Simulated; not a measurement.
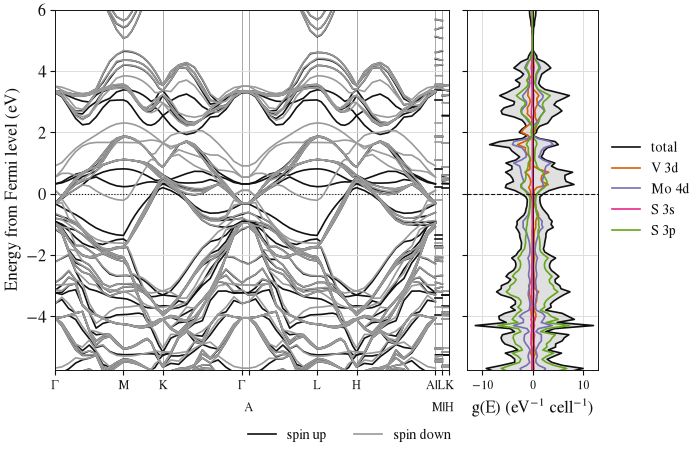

Band structure and density of states. Energies are counted from the Fermi level. The partial curves are projected on Löwdin-orthogonalised atomic shells. Spin-down states are drawn negative.

What lattice type does the k path imply?

A hexagonal (primitive) lattice: the path Γ–M–K–Γ–A–L–H–A|L–M|H–K runs through the special points of its Brillouin zone.

System: VMo$_{3}$S$_{8}$, space group P-3m1, 12 atoms in the cell.

```cif
data_structure
_symmetry_space_group_name_H-M 'P 1'
_symmetry_Int_Tables_number 1
_cell_length_a 3.1901
_cell_length_b 3.1901
_cell_length_c 27.2541
_cell_angle_alpha 90.000
_cell_angle_beta 90.000
_cell_angle_gamma 120.000
_cell_volume 240.20
loop_
_atom_site_label
_atom_site_type_symbol
_atom_site_fract_x
_atom_site_fract_y
_atom_site_fract_z
_atom_site_occupancy
V1 V 0.00000 0.00000 0.00000 1
Mo1 Mo 0.00000 0.00000 0.24894 1
Mo2 Mo 0.00000 0.00000 0.50000 1
Mo3 Mo 0.00000 0.00000 0.75106 1
S1 S 0.66667 0.33333 0.19080 1
S2 S 0.66667 0.33333 0.44182 1
S3 S 0.66667 0.33333 0.69287 1
S4 S 0.66667 0.33333 0.94627 1
S5 S 0.33333 0.66667 0.05373 1
S6 S 0.33333 0.66667 0.30713 1
S7 S 0.33333 0.66667 0.55818 1
S8 S 0.33333 0.66667 0.80920 1
```

Level of theory: DFT r2SCAN, scalar-relativistic, plane waves, PAW, spin-polarised, 12×12×2 k mesh.

Does this material conduct, going by its bands?

A metal: bands cross the Fermi level along this path.

What is the density of states at the Fermi level?

The density of states at the Fermi level isn't well fixed here: it changes fast, and within 0.3 eV it runs from 2.5 to 13 per eV and cell.

Where is the centre of the V 3d band?

Over the range shown, the centre of the V 3d weight lies 0.1 eV above the Fermi level, and about 35 % of the shell is filled.

Which levels at M lie nearest to the Fermi level?

At M the nearest levels lie 0.22 eV below and 0.23 eV above the Fermi level.

The run may have settled in a state above the lowest, so this need not be the ground state. The structure is an invented one, so it need not be a known or stable phase.

Cost: the r2SCAN single point behind this (12 atoms in its input) took 3.8 min (wall time) on 4 threads of Arm Neoverse V2, with a peak memory of 2.6 GiB. Command: `dft run input.yaml --threads 4 --pin off --max-ram 8192MiB --backend cpu --events-out ev --progress --plain --runs-dir out`. The host was shared, and the program was a development build.
